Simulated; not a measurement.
Ta₁₂HO (slab)

Input file:

```
crystal:
  lattice:
    - [5.6896945749, 0.0, 0.0]
    - [-1.8965648583, 5.364295489, 0.0]
    - [0.0, 0.0, 23.5256161669]
  atoms:
    - { symbol: Ta, position: [0.25, 0.25, 0.3400548553] }
    - { symbol: Ta, position: [0.25, 0.75, 0.3400548553] }
    - { symbol: Ta, position: [0.75, 0.25, 0.3400548553] }
    - { symbol: Ta, position: [0.75, 0.75, 0.3400548553] }
    - { symbol: Ta, position: [0.4997352053, 0.5015273452, 0.4362603845] }
    - { symbol: Ta, position: [0.4992356046, 0.0007366304, 0.435765824] }
    - { symbol: Ta, position: [-0.0007338439, 0.5007492721, 0.4380705836] }
    - { symbol: Ta, position: [-0.0015258638, 0.0002923236, 0.4362554379] }
    - { symbol: Ta, position: [0.7458778842, 0.7545653734, 0.5331818642] }
    - { symbol: Ta, position: [0.7389442517, 0.2422778199, 0.5351775517] }
    - { symbol: Ta, position: [0.2579422497, 0.7609606413, 0.5351377245] }
    - { symbol: Ta, position: [0.2504822317, 0.2493890996, 0.5302763255] }
    - { symbol: O, position: [0.9444365511, 0.5554618889, 0.5910879411] }
    - { symbol: H, position: [0.9414658984, 0.5589774905, 0.6322891199] }
basis:
  ecutwfc: 420
kpoints:
  mp_grid: { grid: [4, 4, 1] }
hamiltonian:
  xc: pbe
  dispersion: d3bj
scf:
  occupations: { method: gaussian, width: 0.1 }
output:
  forces: true
  eigenvalues: true
  write_density: true
  volumetric_format: npy
efield:
  axis: 3
  dipole_correction: true
  ramp_width: 0.04
```

Run with:

```sh
dft run input.yaml --threads 8 --pin off --max-ram 20480MiB --backend cpu --events-out ev --progress --plain --runs-dir out
```

Computed without spin polarisation.

Method: DFT PBE+D3(BJ), scalar-relativistic, plane waves, PAW.

**What can the converged valence pseudo-density tell about the bonding?**

O–H (0.97 Å): ρ is about 3.8 e/Å³ halfway.
Ta–O (2.30 Å): ρ at the midpoint is about 0.39 e/Å³.

**Does the calculation give a band gap?**

It is metallic or semimetallic at this level of theory: no gap opens.

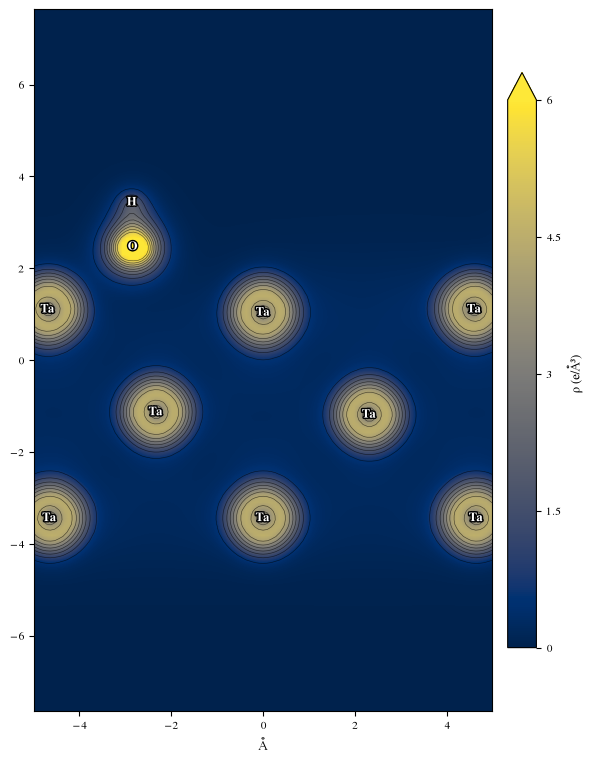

Computed valence pseudo-density on the (110) plane of the calculation cell, a cut from vacuum to vacuum. 

The density is the valence pseudo-density of a PAW calculation; it isn't the true density close to the nuclei.

Run time: the PBE+D3(BJ) single point behind this (14 atoms in its input) took 7.3 s on 8 threads of Arm Neoverse V2, with a peak memory of 2.5 GiB. The host was shared, and the program was a development build.
